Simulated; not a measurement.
## Run report: Al6O, single-point calculation

System: Al6O (slab, 7 atoms in the cell).
Method: DFT, PBEsol, plane waves, PAW, no spin polarisation.

The structure derives from an entry of the Crystallography Open Database. Figures and captions count atoms from 1; the log counts them from 0 in places.

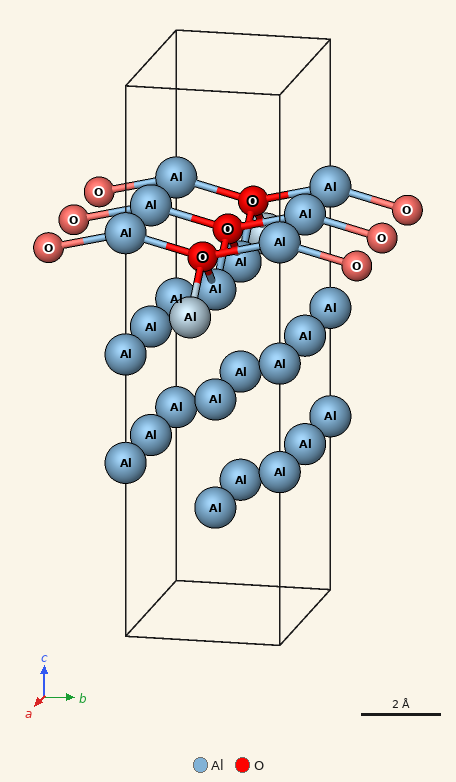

*The input geometry (ball-and-stick view of the 2 × 1 repeat of the cell, with the vacuum cut short, seen slightly off an axis; neighbours outside the cell are drawn fainter).*

Input file
```yaml
crystal:
  lattice:
    - [2.8394270062, 0.0, 0.0]
    - [0.0, 4.0155561815, 0.0]
    - [0.0, 0.0, 26.0985675155]
  atoms:
    - { symbol: Al, position: [0.5, 0.5, 0.3256883733] }
    - { symbol: Al, position: [0.0, 0.0, 0.3800865123] }
    - { symbol: Al, position: [0.5, 0.5, 0.4344846513] }
    - { symbol: Al, position: [0.0, 0.0, 0.4891961841] }
    - { symbol: Al, position: [0.5, 0.5, 0.5451297107] }
    - { symbol: Al, position: [0.0, 0.0, 0.6111354289] }
    - { symbol: O, position: [0.0, 0.5, 0.5920062358] }
basis:
  ecutwfc: 420
kpoints:
  mp_grid: { grid: [10, 7, 1] }
hamiltonian:
  xc: pbesol
scf:
  occupations: { method: gaussian, width: 0.15 }
  mixing: { preconditioner: kerker_dos }
output:
  forces: true
  eigenvalues: true
efield:
  axis: 3
  dipole_correction: true
  ramp_width: 0.04
```

Machine: 1 thread of Intel Xeon (Granite Rapids), 96 GiB of memory available, shared host.

Launched with:
```bash
dft run input.yaml --threads 1 --pin off --max-ram 2560MiB --backend cpu --events-out ev --progress --plain --runs-dir out
```

The program's output
```
Engine: dft, x86_64-unknown-linux-gnu
Pseudopotentials: kind: paw
Pseudopotential: Al, paw, valence charge 3, recommended cutoff 420 eV (normal), Al.paw
Pseudopotential: O, paw, valence charge 6, recommended cutoff 420 eV (normal), O.paw
Functional definition: PBEsol
  exchange = pbesol_x
  correlation = pbesol_c
Crystal: 7 atoms, lattice volume = 297.573 Å³
Basis set: ecut = 420 eV, 5863 PW (Γ), exchange–correlation on 40×54×360 points (8 copies of the dense FFT grid, shifted against one another)
Bands: 19, of which v1, the nominal top of the filled ones, is band 12 counted from 1 (11 counted from 0)
Symmetry: 4 space group operations
Space group: Pmm2 (ITA 25), of the structure as read, at distance tolerance 6.7e-5 Å
k-points: 24 of 70
Non-local potential: Al, projectors of the file, l = 0: 2, l = 1: 2, l = 2: 1
Non-local potential: O, projectors of the file, l = 0: 2, l = 1: 2, l = 2: 1
PAW form: soft (Blöchl's): semilocal exchange-correlation on the pseudo side does not see the compensation charge
PAW frozen core: Al, regenerated for the run's functional, and the local potential with it (the file was generated under x = pbe(κ = 0.804, μ = 0.2195149727645171), c = pbe(β = 0.06672455060314922))
PAW frozen core: O, regenerated for the run's functional, and the local potential with it (the file was generated under x = pbe(κ = 0.804, μ = 0.2195149727645171), c = pbe(β = 0.06672455060314922))
PAW one-centre angular grid: Al, 110 points (default); XC on 64 Gauss nodes
PAW one-centre angular grid: O, 110 points (default); XC on 64 Gauss nodes
Initial density: superposition of atomic densities (neutral atoms: chi_scale 0, normalization atom), corrected by the library's trained network
Initial wavefunctions: pseudopotential atomic-orbital guess
Functional: x = pbesol(κ = 0.804, μ = 0.12345679012345678), c = pbesol(β = 0.046)
SCF iter   1: F=—  HF=-3707.730832 eV  |F-HF|=—  |Δ(HF+E_count)|=         —  Δρ=4.12e-3  dr2=2.14e-1  ethr=1.77e-3  p=-0.019 e·Å  D=-1.16e-2 V/Å  ΔV_dip=0.30 eV  dr2_dipole=1.63e-2  V_vac-E_F(+/−)=4.39/4.09 eV  ⟨swp⟩=8.9  Hψ=3307  notcnv=0
efield: sawtooth ramp at fractional position 0.9484 (placed from the atoms, in the widest stretch of the axis that holds none; the zero of the levels goes with the place), width 0.0400; the density the first Hamiltonian is built on has a dipole p = -0.019 e·Å; the dipole correction subtracts the counter field D = -1.16e-2 V/Å, which shifts the + side's vacuum level by +0.30 eV against the − side's; the planar-averaged density in the ramp window peaks in size at 2.0e-6 e/Å³
SCF iter   2: F=—  HF=-3707.710246 eV  |F-HF|=—  |Δ(HF+E_count)|=   2.06e-2  Δρ=1.44e-3  dr2=1.59e-2  ethr=8.92e-4  p=-0.019 e·Å  D=-1.14e-2 V/Å  ΔV_dip=0.30 eV  dr2_dipole=3.39e-3  V_vac-E_F(+/−)=4.38/4.09 eV  ⟨swp⟩=1.0  Hψ=648  notcnv=0  κ⁻¹=1.0e0(r=1)
SCF iter   3: F=—  HF=-3707.710356 eV  |F-HF|=—  |Δ(HF+E_count)|=   1.10e-4  Δρ=6.96e-4  dr2=7.95e-3  ethr=6.64e-5  p=-0.018 e·Å  D=-1.12e-2 V/Å  ΔV_dip=0.29 eV  dr2_dipole=4.65e-3  V_vac-E_F(+/−)=4.37/4.08 eV  ⟨swp⟩=2.1  Hψ=666  notcnv=0  κ⁻¹=1.5e-2(r=2)
SCF iter   4: F=—  HF=-3707.710612 eV  |F-HF|=—  |Δ(HF+E_count)|=   2.55e-4  Δρ=2.90e-4  dr2=4.86e-3  ethr=3.31e-5  p=-0.018 e·Å  D=-1.08e-2 V/Å  ΔV_dip=0.28 eV  dr2_dipole=3.09e-3  V_vac-E_F(+/−)=4.36/4.08 eV  ⟨swp⟩=1.1  Hψ=425  notcnv=0  κ⁻¹=2.3e-3(r=3)
SCF iter   5: F=—  HF=-3707.710256 eV  |F-HF|=—  |Δ(HF+E_count)|=   3.56e-4  Δρ=2.99e-4  dr2=2.53e-3  ethr=2.02e-5  p=-0.016 e·Å  D=-9.60e-3 V/Å  ΔV_dip=0.25 eV  dr2_dipole=2.21e-3  V_vac-E_F(+/−)=4.32/4.07 eV  ⟨swp⟩=1.3  Hψ=453  notcnv=0  κ⁻¹=4.9e-4(r=4)
SCF iter   6: F=—  HF=-3707.709427 eV  |F-HF|=—  |Δ(HF+E_count)|=   8.28e-4  Δρ=1.70e-4  dr2=1.27e-3  ethr=1.05e-5  p=-0.011 e·Å  D=-6.54e-3 V/Å  ΔV_dip=0.17 eV  dr2_dipole=3.22e-4  V_vac-E_F(+/−)=4.25/4.08 eV  ⟨swp⟩=1.9  Hψ=496  notcnv=0  κ⁻¹=5.5e-5(r=5)
SCF iter   7: F=—  HF=-3707.709558 eV  |F-HF|=—  |Δ(HF+E_count)|=   1.31e-4  Δρ=1.04e-4  dr2=1.13e-3  ethr=5.30e-6  p=-0.006 e·Å  D=-3.44e-3 V/Å  ΔV_dip=0.09 eV  dr2_dipole=4.45e-5  V_vac-E_F(+/−)=4.20/4.11 eV  ⟨swp⟩=1.5  Hψ=493  notcnv=0  defer=1  κ⁻¹=2.7e-5(r=6)
SCF iter   8: F=—  HF=-3707.709721 eV  |F-HF|=—  |Δ(HF+E_count)|=   1.63e-4  Δρ=9.76e-5  dr2=9.42e-4  ethr=4.71e-6  p=-0.002 e·Å  D=-1.04e-3 V/Å  ΔV_dip=0.03 eV  dr2_dipole=1.58e-5  V_vac-E_F(+/−)=4.16/4.14 eV  ⟨swp⟩=1.2  Hψ=451  notcnv=0  defer=3  κ⁻¹=2.0e-5(r=7)
SCF iter   9: F=—  HF=-3707.709680 eV  |F-HF|=—  |Δ(HF+E_count)|=   4.17e-5  Δρ=1.16e-4  dr2=7.21e-4  ethr=3.93e-6  p=0.008 e·Å  D=4.86e-3 V/Å  ΔV_dip=-0.13 eV  dr2_dipole=2.05e-5  V_vac-E_F(+/−)=4.07/4.20 eV  ⟨swp⟩=1.7  Hψ=473  notcnv=0  defer=3  κ⁻¹=5.4e-6(r=8)
SCF iter  10: F=—  HF=-3707.709880 eV  |F-HF|=—  |Δ(HF+E_count)|=   2.00e-4  Δρ=7.71e-5  dr2=6.04e-4  ethr=3.00e-6  p=0.015 e·Å  D=9.14e-3 V/Å  ΔV_dip=-0.24 eV  dr2_dipole=9.38e-5  V_vac-E_F(+/−)=4.00/4.24 eV  ⟨swp⟩=1.4  Hψ=450  notcnv=0  defer=3  κ⁻¹=9.4e-4(r=8)
SCF iter  11: F=—  HF=-3707.710053 eV  |F-HF|=—  |Δ(HF+E_count)|=   1.73e-4  Δρ=5.61e-5  dr2=4.46e-4  ethr=2.52e-6  p=0.016 e·Å  D=1.00e-2 V/Å  ΔV_dip=-0.26 eV  dr2_dipole=5.61e-5  V_vac-E_F(+/−)=3.99/4.25 eV  ⟨swp⟩=1.2  Hψ=436  notcnv=0  defer=3  κ⁻¹=4.6e-4(r=8)
SCF iter  12: F=—  HF=-3707.710146 eV  |F-HF|=—  |Δ(HF+E_count)|=   9.36e-5  Δρ=4.26e-5  dr2=3.16e-4  ethr=1.86e-6  p=0.019 e·Å  D=1.14e-2 V/Å  ΔV_dip=-0.30 eV  dr2_dipole=3.44e-5  V_vac-E_F(+/−)=3.96/4.26 eV  ⟨swp⟩=1.5  Hψ=458  notcnv=0  defer=3  κ⁻¹=2.0e-4(r=8)
SCF iter  13: F=—  HF=-3707.710012 eV  |F-HF|=—  |Δ(HF+E_count)|=   1.35e-4  Δρ=6.15e-5  dr2=1.85e-4  ethr=1.32e-6  p=0.022 e·Å  D=1.33e-2 V/Å  ΔV_dip=-0.35 eV  dr2_dipole=2.55e-5  V_vac-E_F(+/−)=3.91/4.26 eV  ⟨swp⟩=1.6  Hψ=475  notcnv=0  defer=2  κ⁻¹=4.2e-4(r=8)
SCF iter  14: F=—  HF=-3707.709969 eV  |F-HF|=—  |Δ(HF+E_count)|=   4.31e-5  Δρ=4.02e-5  dr2=1.52e-4  ethr=7.72e-7  p=0.020 e·Å  D=1.22e-2 V/Å  ΔV_dip=-0.32 eV  dr2_dipole=3.43e-6  V_vac-E_F(+/−)=3.92/4.24 eV  ⟨swp⟩=1.8  Hψ=486  notcnv=0  defer=2  κ⁻¹=2.6e-3(r=8)
SCF iter  15: F=—  HF=-3707.709872 eV  |F-HF|=—  |Δ(HF+E_count)|=   9.64e-5  Δρ=3.93e-5  dr2=1.19e-4  ethr=6.35e-7  p=0.020 e·Å  D=1.23e-2 V/Å  ΔV_dip=-0.32 eV  dr2_dipole=5.69e-7  V_vac-E_F(+/−)=3.90/4.23 eV  ⟨swp⟩=1.5  Hψ=455  notcnv=0  defer=2  κ⁻¹=5.0e-3(r=8)
SCF iter  16: F=—  HF=-3707.709825 eV  |F-HF|=—  |Δ(HF+E_count)|=   4.74e-5  Δρ=4.43e-5  dr2=7.63e-5  ethr=4.95e-7  p=0.019 e·Å  D=1.17e-2 V/Å  ΔV_dip=-0.30 eV  dr2_dipole=5.02e-7  V_vac-E_F(+/−)=3.90/4.20 eV  ⟨swp⟩=1.9  Hψ=494  notcnv=0  defer=2  κ⁻¹=9.0e-4(r=8)
SCF iter  17: F=—  HF=-3707.709975 eV  |F-HF|=—  |Δ(HF+E_count)|=   1.50e-4  Δρ=3.74e-5  dr2=3.23e-5  ethr=3.18e-7  p=0.019 e·Å  D=1.13e-2 V/Å  ΔV_dip=-0.30 eV  dr2_dipole=7.40e-7  V_vac-E_F(+/−)=3.87/4.17 eV  ⟨swp⟩=2.0  Hψ=540  notcnv=0  defer=17  κ⁻¹=3.5e-3(r=8)
SCF iter  18: F=—  HF=-3707.710073 eV  |F-HF|=—  |Δ(HF+E_count)|=   9.81e-5  Δρ=2.52e-5  dr2=2.31e-5  ethr=1.35e-7  p=0.018 e·Å  D=1.10e-2 V/Å  ΔV_dip=-0.29 eV  dr2_dipole=1.87e-7  V_vac-E_F(+/−)=3.86/4.15 eV  ⟨swp⟩=2.1  Hψ=550  notcnv=0  defer=17  κ⁻¹=1.0e-2(r=8)
SCF iter  19: F=—  HF=-3707.710097 eV  |F-HF|=—  |Δ(HF+E_count)|=   2.47e-5  Δρ=1.80e-5  dr2=1.42e-5  ethr=9.61e-8  p=0.017 e·Å  D=1.03e-2 V/Å  ΔV_dip=-0.27 eV  dr2_dipole=7.86e-7  V_vac-E_F(+/−)=3.87/4.14 eV  ⟨swp⟩=1.8  Hψ=481  notcnv=0  defer=18  κ⁻¹=2.3e-3(r=8)
SCF iter  20: F=—  HF=-3707.710187 eV  |F-HF|=—  |Δ(HF+E_count)|=   8.95e-5  Δρ=1.69e-5  dr2=4.53e-6  ethr=5.91e-8  p=0.017 e·Å  D=1.06e-2 V/Å  ΔV_dip=-0.28 eV  dr2_dipole=1.01e-7  V_vac-E_F(+/−)=3.84/4.12 eV  ⟨swp⟩=2.3  Hψ=541  notcnv=0  defer=18  κ⁻¹=7.7e-4(r=8)
SCF iter  21: F=—  HF=-3707.710227 eV  |F-HF|=—  |Δ(HF+E_count)|=   3.98e-5  Δρ=1.28e-5  dr2=2.44e-6  ethr=1.89e-8  p=0.018 e·Å  D=1.07e-2 V/Å  ΔV_dip=-0.28 eV  dr2_dipole=8.99e-8  V_vac-E_F(+/−)=3.84/4.12 eV  ⟨swp⟩=2.4  Hψ=613  notcnv=0  defer=18  κ⁻¹=4.2e-3(r=8)
SCF iter  22: F=—  HF=-3707.710239 eV  |F-HF|=—  |Δ(HF+E_count)|=   1.25e-5  Δρ=8.06e-6  dr2=1.86e-6  ethr=1.02e-8  p=0.018 e·Å  D=1.07e-2 V/Å  ΔV_dip=-0.28 eV  dr2_dipole=2.69e-8  V_vac-E_F(+/−)=3.84/4.12 eV  ⟨swp⟩=1.8  Hψ=460  notcnv=0  defer=18  κ⁻¹=1.8e-3(r=8)
SCF iter  23: F=—  HF=-3707.710251 eV  |F-HF|=—  |Δ(HF+E_count)|=   1.21e-5  Δρ=5.63e-6  dr2=9.34e-7  ethr=7.74e-9  p=0.017 e·Å  D=1.06e-2 V/Å  ΔV_dip=-0.28 eV  dr2_dipole=6.67e-10  V_vac-E_F(+/−)=3.84/4.12 eV  ⟨swp⟩=1.8  Hψ=460  notcnv=0  defer=18  κ⁻¹=1.5e-3(r=8)
SCF iter  24: F=—  HF=-3707.710273 eV  |F-HF|=—  |Δ(HF+E_count)|=   2.19e-5  Δρ=3.97e-6  dr2=1.88e-7  ethr=3.89e-9  p=0.017 e·Å  D=1.05e-2 V/Å  ΔV_dip=-0.27 eV  dr2_dipole=1.40e-8  V_vac-E_F(+/−)=3.84/4.12 eV  ⟨swp⟩=2.5  Hψ=522  notcnv=0  defer=18  κ⁻¹=6.4e-4(r=8)
iter 25 met the thresholds in force, and the SCF goes on: an eigenvalue changes by 23.24 meV, over its tolerance of 10.00 meV (output.eigenvalues, Limitations)
SCF iter  25: F=-3707.710288 eV  HF=-3707.710283 eV  |F-HF|=4.20e-6  |Δ(HF+E_count)|=   1.02e-5  Δρ=3.24e-6  dr2=5.65e-8  ethr=4.17e-10  p=0.017 e·Å  D=1.04e-2 V/Å  ΔV_dip=-0.27 eV  dr2_dipole=9.27e-9  V_vac-E_F(+/−)=3.84/4.12 eV  ⟨swp⟩=12.0  Hψ=2617  notcnv=0  κ⁻¹=4.8e-4(r=8)
iter 26 met the thresholds in force, and the SCF goes on: an eigenvalue changes by 17.20 meV, over its tolerance of 10.00 meV (output.eigenvalues, Limitations)
SCF iter  26: F=-3707.710288 eV  HF=-3707.710285 eV  |F-HF|=2.54e-6  |Δ(HF+E_count)|=   1.67e-6  Δρ=2.13e-6  dr2=3.06e-8  ethr=2.36e-10  p=0.017 e·Å  D=1.04e-2 V/Å  ΔV_dip=-0.27 eV  dr2_dipole=5.34e-10  V_vac-E_F(+/−)=3.84/4.12 eV  ⟨swp⟩=6.4  Hψ=2107  notcnv=0
Mixer restart at iter 26: flushing history
SCF iter  27: F=-3707.710285 eV  HF=-3707.710288 eV  |F-HF|=2.58e-6  |Δ(HF+E_count)|=   2.67e-6  Δρ=5.16e-6  dr2=1.83e-6  ethr=1.28e-10  p=0.017 e·Å  D=1.04e-2 V/Å  ΔV_dip=-0.27 eV  dr2_dipole=7.81e-7  V_vac-E_F(+/−)=3.84/4.12 eV  ⟨swp⟩=3.5  Hψ=935  notcnv=0  κ⁻¹=1.0e0(r=1)
SCF iter  28: F=-3707.710286 eV  HF=-3707.710288 eV  |F-HF|=1.31e-6  |Δ(HF+E_count)|=   4.00e-8  Δρ=5.34e-6  dr2=8.94e-7  ethr=1.28e-10  p=0.017 e·Å  D=1.04e-2 V/Å  ΔV_dip=-0.27 eV  dr2_dipole=4.31e-7  V_vac-E_F(+/−)=3.84/4.11 eV  ⟨swp⟩=2.0  Hψ=539  notcnv=0  κ⁻¹=1.1e-2(r=2)
SCF iter  29: F=-3707.710288 eV  HF=-3707.710288 eV  |F-HF|=1.14e-7  |Δ(HF+E_count)|=   3.42e-8  Δρ=1.92e-6  dr2=1.17e-7  ethr=1.28e-10  p=0.017 e·Å  D=1.04e-2 V/Å  ΔV_dip=-0.27 eV  dr2_dipole=2.19e-9  V_vac-E_F(+/−)=3.84/4.11 eV  ⟨swp⟩=2.0  Hψ=718  notcnv=0  κ⁻¹=2.5e-3(r=3)
SCF iter  30: F=-3707.710288 eV  HF=-3707.710288 eV  |F-HF|=6.53e-8  |Δ(HF+E_count)|=   3.47e-9  Δρ=1.86e-6  dr2=6.85e-8  ethr=1.28e-10  p=0.017 e·Å  D=1.04e-2 V/Å  ΔV_dip=-0.27 eV  dr2_dipole=6.16e-10  V_vac-E_F(+/−)=3.84/4.12 eV  ⟨swp⟩=8.5  Hψ=1810  notcnv=0
SCF 1 converged in 30 iterations: F = -3707.710288 eV  dr2 = 6.85e-8
  greatest PAW one-centre occupation: 0.868 electrons in one spin orbital (limit 2), on the O atom at site 6 (counted from 0), in its partial waves of l = 0
```

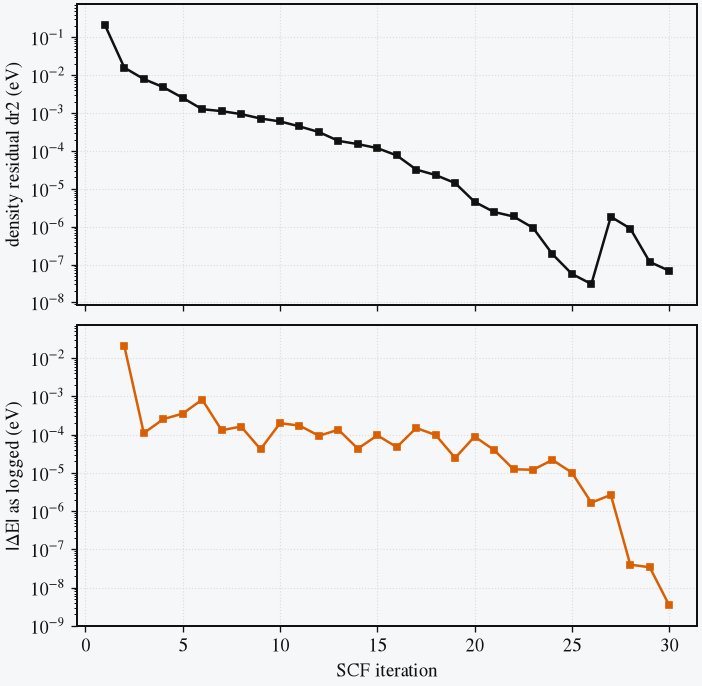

*Convergence of the self-consistent field: density residual dr2 and size of the energy change against the SCF iteration.*

The residual comes down, with one marked jump up, by a factor of about 60, at step 27.

```
SCF converged after 30 iterations
Stability not checked: this state was not tested for a lower state beside it, because the mixer in use, unlike msr1, does not test its closes by its own steps (another_mixer; see scf.mixing.algorithm and scf.lower_state_search)
an eigenvalue changed by more than its tolerance at an iteration that met the thresholds in force, so the SCF went on 2 times, its first undamped step at iteration 26: the last check found none over its tolerance
Free energy (F): -3707.710288 eV
Harris-Foulkes:  -3707.710288 eV  (|F-HF|=6.53e-8)
Internal energy: -3707.675353 eV  (E = F + TS)
E sigma→0 (E₀):  -3707.692820 eV
Entropy (-TS):   -0.034935 eV (-4.991 meV/atom)
Fermi energy:    0.366083 eV
Dipole field:    D = 0.010417 V/Å  (p = 0.017131 e·Å, saw-weighted, corrected)
Work function:   Φ+ = 3.8430 eV   Φ− = 4.1149 eV
Levels:          The Fermi level and band energies are counted from a zero that moves with the ramp; work functions are not
--- Per-component energies (eV) ---
  E_band       = -137.271725
  E_kinetic    = 309.988359
  E_local      = -8895.228310  (includes V_loc(G=0)·N_el)
  E_nonlocal   = 110.229430
  E_hartree    = 4330.059656
  E_xc         = -306.633515
  E_vxc        = -265.027694  (∫ρ·V_xc dr)
  E_paw        = -2880.291946  (= ΣΔE_a)
  E_vpaw       = -57.155910  (= ΣTr[D̂ρ^β])
  E_aug_tail   = 0.002420  (compensation charges beyond the density's cutoff)
  E_efield     = 0.000089  (sawtooth field / dipole correction)
  E_vefield    = -0.181248  (∫n·V_field dr)
  E_ewald      = 3624.048343
  E_core_change = 0.150122  (= ΣΔE_core)
  E_smearing   = -0.034935  (= −TS)
  E_closure    = -0.000000  (closes the sum)
  Σ components = -3707.710288   (vs F -3707.710288, Δ=0.00e0)
--- Forces (eV/Å), atoms counted from 1 ---
  atom   1  Al     0.00000000     0.00000000     0.11682870
  atom   2  Al     0.00000000     0.00000000    -0.24628197
  atom   3  Al     0.00000000     0.00000000     0.16550626
  atom   4  Al     0.00000000     0.00000000    -0.02207565
  atom   5  Al     0.00000000     0.00000000    -0.00210574
  atom   6  Al     0.00000000     0.00000000    -0.00980154
  atom   7  O      0.00000000     0.00000000    -0.00206354
  max |Σ_I F_I| component: 6.51e-6 eV/Å
--- Band table (eV; the first three rows and the last of 24) ---
  k-point 0: bands = ["-20.5397", "-10.3693", "-8.7442", "-7.0029", "-6.7827", "-5.6227", "-4.6395", "-3.9058", "-2.0723", "-1.5085", "-0.7168", "-0.3467", "0.1252", "1.7674", "2.1143", "2.2083", "3.9308", "4.1644", "4.4664"]
  k-point 1: bands = ["-20.5217", "-10.1906", "-8.6183", "-7.5572", "-6.6739", "-5.0810", "-4.6333", "-3.7805", "-3.5495", "-1.9676", "-1.4814", "0.3466", "0.9933", "1.4513", "2.3918", "3.2329", "3.9747", "4.3365", "4.5142"]
  k-point 2: bands = ["-20.4808", "-9.6728", "-8.5852", "-7.8694", "-6.4483", "-5.6033", "-4.6195", "-4.5277", "-3.6452", "-2.5731", "-1.8282", "-0.2924", "0.6283", "2.6868", "2.8377", "4.0128", "4.2792", "4.8531", "5.1408"]
  k-point 23: bands = ["-19.8503", "-7.8918", "-7.0827", "-5.9185", "-4.2921", "-4.0975", "-3.1673", "-2.8875", "-2.7628", "-1.9994", "-1.9460", "-0.9809", "-0.7943", "0.3394", "0.8274", "1.2002", "1.8761", "2.3801", "3.3973"]
```

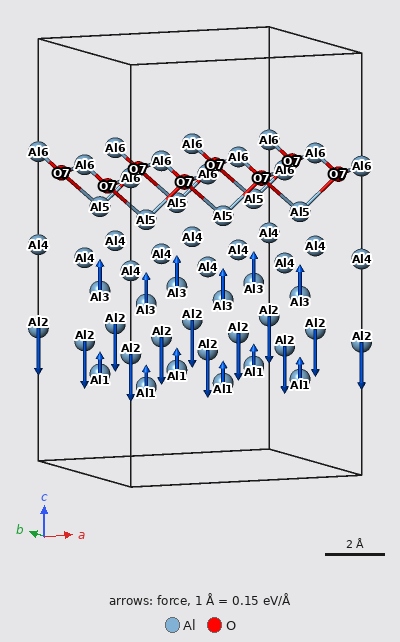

*Forces on the atoms as blue arrows (ball-and-stick view of the 3 × 2 repeat of the cell, with the vacuum cut short, seen slightly off an axis; atoms are numbered from 1 in the order of the input); the smallest are left out.*

The largest act on Al2 (0.25 eV/Å); Al3 (0.17 eV/Å); Al1 (0.12 eV/Å). The geometry is not a stationary point of this energy.

Key numbers

| quantity | value |
| --- | --- |
| outcome | converged |
| electrons treated | 24 |
| free energy | −3707.7103 eV |
| Fermi energy | 0.366 eV |
| gap on the k-point mesh | none (metallic) |
| largest force (length of the vector) | 0.246 eV/Å |
| wall time | 17 s |
| peak memory | 0.49 GiB |

Remarks

Settings chosen away from the usual ones: scf.mixing.preconditioner set to kerker_dos; scf.occupations.width set to 0.15 (from 0.1).
